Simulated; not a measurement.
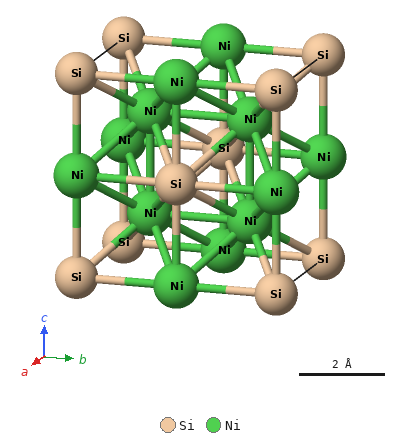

*The structure (ball-and-stick view of the cell of the calculation, seen slightly off an axis). An atom can appear more than once, as a periodic image.*

Near neighbours in the periodic cell (some may lie outside the picture): Si has 12 Ni at 2.48 Å; Ni has 8 Ni at 2.48 Å and 4 Si at 2.48 Å.

## Ni3Si: single-point calculation

System: Ni3Si (Pm-3m, 8 atoms in the cell).
Method: DFT PBE, scalar-relativistic, plane waves, PAW, no spin polarisation.

The structure derives from an entry of the Crystallography Open Database. It belongs to a series of runs on one base structure; here: the reference on a denser mesh.

The program's output
```
Warning: crystal.symmetry: narrowed to the stabiliser of the k-point mesh — unitary ops 32 → 16; excluded 16 operations that carry a point of the 16×12×16 mesh (shift [0, 0, 0]) off the mesh (the run samples exactly the mesh kpoints.mp_grid names, as under crystal.symmetry.detect: false, and its converged state has the mesh's symmetry, not the crystal's; ε∞, the Born charges and the force constants of a linear response (`dielectric:` by the response, `phonons.method: dfpt`) are averaged over those of the crystal's operations that the state keeps within a tolerance, where `mesh_tensors`, `unaveraged_element` or `gamma_mean_max_change_ev_ang2` stands beside them; a row that `dielectric.field_direction` solves alone is averaged likewise, with nothing beside; a Γ-centred mesh of equal divisions is mapped onto itself by every operation and keeps the whole group, as does a half-shifted one under kpoints.further_shifts: images)
Engine: dft, x86_64-unknown-linux-gnu
Pseudopotentials: kind: paw
Pseudopotential: Si, paw, valence charge 4, recommended cutoff 420 eV (normal), Si.paw
Pseudopotential: Ni, paw, valence charge 18, recommended cutoff 420 eV (normal), Ni.paw
Functional definition: PBE
  parameter kappa = 0.804
  parameter beta = 0.06672455060314922
  exchange = pbe_x(kappa = kappa, mu = beta*pi^2/3)
  correlation = pbe_c(beta = beta)
Crystal: 8 atoms, lattice volume = 86.211 Å³
Basis set: ecut = 420 eV, 1687 PW (Γ), exchange–correlation on 48×72×72 points (8 copies of the dense FFT grid, shifted against one another)
Bands: 70, of which v1, the nominal top of the filled ones, is band 58 counted from 1 (57 counted from 0)
Symmetry: 16 space group operations
k-points: 567 of 3072
Non-local potential: Si, projectors of the file, l = 0: 2, l = 1: 2, l = 2: 2
Non-local potential: Ni, projectors of the file, l = 0: 3, l = 1: 2, l = 2: 3, l = 3: 1
PAW form: soft (Blöchl's): semilocal exchange-correlation on the pseudo side does not see the compensation charge
PAW one-centre angular grid: Si, 110 points (default); XC on 64 Gauss nodes
PAW one-centre angular grid: Ni, 590 points (default); XC on 64 Gauss nodes
Initial density: superposition of atomic densities (neutral atoms: chi_scale 0, normalization atom), corrected by the library's trained network
Initial wavefunctions: pseudopotential atomic-orbital guess
Functional: x = pbe(κ = 0.804, μ = 0.2195149727645171), c = pbe(β = 0.06672455060314922)
SCF iter   1: F=—  HF=-36313.613721 eV  |F-HF|=—  |Δ(HF+E_count)|=         —  Δρ=3.28e-3  dr2=9.15e-3  ethr=1.77e-3  ⟨swp⟩=5.0  Hψ=136256  notcnv=0  defer=124
preconditioner: auto → Kerker (q_TF=auto, 2.867 Å⁻¹)  [metal: Δε(μ)=0.004 eV  Ē_g=7.344 eV  σ=0.100 eV  W_gap=0.02  n_scr=38 (ndim 8)  ℏωp=33.0 eV  f_vac=0.000  D(μ)=4.09/eV (n_scr^D=38)]
SCF iter   2: F=—  HF=-36313.612574 eV  |F-HF|=—  |Δ(HF+E_count)|=   1.15e-3  Δρ=1.91e-3  dr2=3.59e-3  ethr=7.88e-6  ⟨swp⟩=2.0  Hψ=67859  notcnv=0  defer=357
SCF iter   3: F=—  HF=-36313.611904 eV  |F-HF|=—  |Δ(HF+E_count)|=   6.70e-4  Δρ=8.53e-4  dr2=6.04e-4  ethr=3.09e-6  ⟨swp⟩=2.1  Hψ=53691  notcnv=0  defer=357
SCF iter   4: F=—  HF=-36313.611792 eV  |F-HF|=—  |Δ(HF+E_count)|=   1.12e-4  Δρ=2.85e-4  dr2=9.02e-5  ethr=5.21e-7  ⟨swp⟩=2.4  Hψ=52134  notcnv=0  defer=357
SCF iter   5: F=—  HF=-36313.611788 eV  |F-HF|=—  |Δ(HF+E_count)|=   4.60e-6  Δρ=1.01e-4  dr2=8.11e-6  ethr=7.78e-8  ⟨swp⟩=2.0  Hψ=51029  notcnv=0  defer=357
SCF iter   6: F=—  HF=-36313.611787 eV  |F-HF|=—  |Δ(HF+E_count)|=   1.29e-6  Δρ=1.53e-5  dr2=1.78e-7  ethr=6.99e-9  ⟨swp⟩=2.0  Hψ=53136  notcnv=0  defer=357
SCF iter   7: F=—  HF=-36313.611787 eV  |F-HF|=—  |Δ(HF+E_count)|=   1.14e-8  Δρ=1.35e-5  dr2=1.17e-7  ethr=8.62e-11  ⟨swp⟩=8.4  Hψ=175346  notcnv=0
SCF iter   8: F=-36313.611787 eV  HF=-36313.611787 eV  |F-HF|=9.70e-9  |Δ(HF+E_count)|=   1.88e-8  Δρ=3.58e-6  dr2=6.90e-9  ethr=8.62e-11  ⟨swp⟩=3.3  Hψ=109116  notcnv=0
SCF 1 converged in 8 iterations: F = -36313.611787 eV  dr2 = 6.90e-9
  greatest PAW one-centre occupation: 1.001 electrons in one spin orbital (limit 2), on the Ni atom at site 7 (counted from 0), in its partial waves of l = 1
SCF converged after 8 iterations
Free energy (F): -36313.611787 eV
Harris-Foulkes:  -36313.611787 eV  (|F-HF|=9.70e-9)
Internal energy: -36313.591043 eV  (E = F + TS)
E sigma→0 (E₀):  -36313.601415 eV
Entropy (-TS):   -0.020744 eV (-2.593 meV/atom)
Fermi energy:    17.510762 eV
--- Per-component energies (eV) ---
  E_band       = -1689.686825
  E_kinetic    = 1791.700981
  E_local      = -23255.499255  (includes V_loc(G=0)·N_el)
  E_nonlocal   = 3863.700445
  E_hartree    = 9917.224708
  E_xc         = -626.345683
  E_vxc        = -759.496092  (∫ρ·V_xc dr)
  E_paw        = -10807.758670  (= ΣΔE_a)
  E_vpaw       = -3164.560229  (= ΣTr[D̂ρ^β])
  E_aug_tail   = 0.003108  (compensation charges beyond the density's cutoff)
  E_ewald      = -17196.616676
  E_smearing   = -0.020744  (= −TS)
  E_closure    = -0.000000  (closes the sum)
  Σ components = -36313.611787   (vs F -36313.611787, Δ=0.00e0)
--- Forces (eV/Å), atoms counted from 1 ---
  atom   1  Si    -0.00000000    -0.00000000    -0.00000000
  atom   2  Si    -0.00000000     0.00000000     0.00000000
  atom   3  Ni    -0.00000000     0.00000000     0.00000000
  atom   4  Ni    -0.00000000     0.00000000     0.00000000
  atom   5  Ni    -0.00000000     0.00000000     0.00000000
  atom   6  Ni     0.00000000     0.00000000     0.00000000
  atom   7  Ni     0.00000000     0.00000000     0.00000000
  atom   8  Ni     0.00000000     0.00000000    -0.00000000
  max |Σ_I F_I| component: 6.48e-27 eV/Å
--- Stress (GPa, compression-positive) ---
        0.006371      -0.000000      -0.000000
       -0.000000       0.006313       0.000000
       -0.000000       0.000000       0.006429
  P = ⅓ Tr σ = 0.0064 GPa (0.064 kbar)
--- Band table (eV; the first three rows and the last of 567) ---
  k-point 0: bands = ["-85.6785", "-85.6545", "-85.6545", "-85.6545", "-85.6427", "-85.6427", "-46.1747", "-46.1504", "-46.1504", "-46.1504", "-46.1076", "-46.1075", "-46.1058", "-46.1058", "-46.0940", "-46.0940", "-46.0940", "-46.0402", "-46.0330", "-45.9650", "-45.9321", "-45.9321", "-45.9321", "-45.9001", "5.5183", "9.0678", "11.3380", "11.3380", "12.5792", "13.4204", "13.4204", "13.4957", "13.7958", "13.9454", "13.9454", "13.9454", "14.6664", "14.7818", "14.7818", "15.3931", "15.3931", "15.9558", "15.9558", "15.9558", "15.9679", "16.0599", "16.0637", "16.0637", "16.4008", "16.4908", "16.5583", "16.5662", "16.5662", "16.5662", "16.8844", "16.8844", "17.2190", "17.5451", "17.5451", "17.5451", "18.1604", "18.1604", "22.2994", "23.0897", "23.7962", "23.8008", "23.8008", "25.1322", "25.1322", "28.0079"]
  k-point 1: bands = ["-85.6783", "-85.6562", "-85.6544", "-85.6529", "-85.6428", "-85.6427", "-46.1741", "-46.1504", "-46.1501", "-46.1496", "-46.1079", "-46.1077", "-46.1063", "-46.1057", "-46.0944", "-46.0941", "-46.0937", "-46.0408", "-46.0320", "-45.9646", "-45.9331", "-45.9323", "-45.9319", "-45.9006", "5.5413", "9.0118", "11.3401", "11.3559", "12.5857", "13.3990", "13.4241", "13.4998", "13.8206", "13.9405", "13.9434", "13.9551", "14.6608", "14.7629", "14.7892", "15.3669", "15.4161", "15.8826", "15.8913", "15.9597", "15.9735", "16.0196", "16.0776", "16.1036", "16.3979", "16.4953", "16.5197", "16.5775", "16.5972", "16.6094", "16.8893", "16.8918", "17.2093", "17.5393", "17.5814", "17.5899", "18.1605", "18.2081", "22.3678", "22.9930", "23.7754", "23.8146", "23.8490", "25.1613", "25.1647", "27.8511"]
  k-point 2: bands = ["-85.6779", "-85.6580", "-85.6541", "-85.6514", "-85.6431", "-85.6428", "-46.1723", "-46.1502", "-46.1490", "-46.1473", "-46.1088", "-46.1081", "-46.1079", "-46.1053", "-46.0955", "-46.0944", "-46.0929", "-46.0427", "-46.0289", "-45.9634", "-45.9361", "-45.9331", "-45.9314", "-45.9020", "5.6101", "8.8503", "11.3561", "11.4090", "12.6030", "13.3354", "13.4334", "13.5120", "13.8754", "13.9261", "13.9376", "13.9842", "14.6480", "14.7109", "14.8114", "15.2945", "15.4806", "15.7215", "15.7446", "15.9595", "15.9712", "15.9916", "16.1170", "16.1709", "16.3341", "16.3868", "16.5888", "16.6324", "16.6519", "16.6742", "16.8838", "16.9056", "17.1798", "17.5220", "17.6717", "17.7308", "18.1606", "18.3604", "22.5547", "22.7297", "23.7181", "23.8669", "23.9930", "25.2487", "25.2489", "27.3869"]
  k-point 566: bands = ["-85.6545", "-85.6545", "-85.6545", "-85.6545", "-85.6545", "-85.6545", "-46.1747", "-46.1747", "-46.1076", "-46.1076", "-46.1076", "-46.1076", "-46.1058", "-46.1058", "-46.1058", "-46.1058", "-46.0402", "-46.0402", "-46.0330", "-46.0330", "-45.9651", "-45.9651", "-45.9001", "-45.9001", "9.0678", "9.0678", "11.3380", "11.3380", "11.3380", "11.3380", "13.4957", "13.4957", "13.7958", "13.7958", "14.6664", "14.6664", "14.7818", "14.7818", "14.7818", "14.7818", "15.3931", "15.3931", "15.3931", "15.3931", "15.9679", "15.9679", "16.0598", "16.0598", "16.0637", "16.0637", "16.0638", "16.0638", "16.4008", "16.4008", "16.4908", "16.4908", "16.5583", "16.5583", "18.1604", "18.1604", "18.1605", "18.1605", "23.0897", "23.0897", "23.7962", "23.7962", "25.1322", "25.1322", "25.1322", "25.1322"]
```

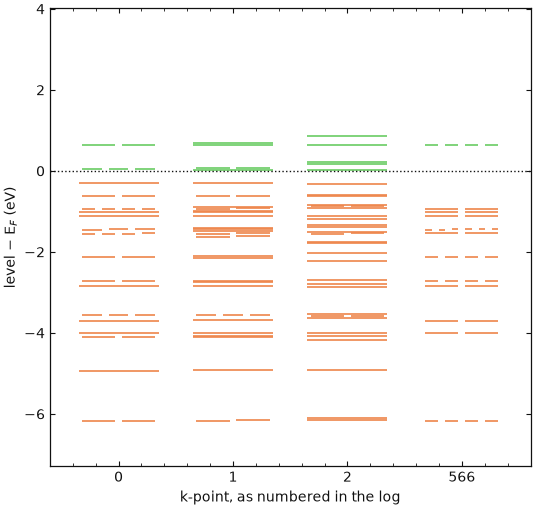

*Kohn–Sham levels near the Fermi level (dotted) at the few k-points that the log prints; levels within 0.02 eV of each other stand side by side.*

The system is metallic on the full mesh.

This output came from the following input.

Input file
```yaml
crystal:
  lattice:
    - [3.5062675425, 0.0, 0.0]
    - [0.0, 4.9586111119, 0.0]
    - [0.0, 0.0, 4.9586111119]
  atoms:
    - { symbol: Si, position: [0.0, 0.0, 0.0] }
    - { symbol: Si, position: [0.0, 0.5, 0.5] }
    - { symbol: Ni, position: [0.5, 0.25, 0.25] }
    - { symbol: Ni, position: [0.5, 0.75, 0.75] }
    - { symbol: Ni, position: [0.5, 0.75, 0.25] }
    - { symbol: Ni, position: [0.5, 0.25, 0.75] }
    - { symbol: Ni, position: [0.0, 0.5, 0.0] }
    - { symbol: Ni, position: [0.0, 0.0, 0.5] }
basis:
  ecutwfc: 420
kpoints:
  mp_grid: { grid: [16, 12, 16] }
hamiltonian:
  xc: pbe
scf:
  occupations: { method: gaussian, width: 0.1 }
output:
  forces: true
  stress: true
  eigenvalues: true
```

Launched with:
```bash
dft run input.yaml --threads 4 --pin off --max-ram 11264MiB --backend cpu --events-out ev --progress --plain --runs-dir out
```

Key numbers

| quantity | value |
| --- | --- |
| outcome | converged |
| space group (tolerance 0.01 Å) | Pm-3m (221) |
| electrons treated | 116 |
| free energy | −36313.6118 eV |
| Fermi energy | 17.511 eV |
| gap on the k-point mesh | none (metallic) |
| pressure | 0.01 GPa |
| largest force (length of the vector) | under 0.001 eV/Å |
| hardware | 4 threads of Intel Xeon (Granite Rapids), 32 GiB of memory available, shared host |
| wall time | 23 s (CPU time 90 s) |
| peak memory | 2.3 GiB |

Remarks

Warnings of the run: the k-point mesh lowers the symmetry that the run can use. The run has no spin polarisation, so a magnetic state may lie lower.
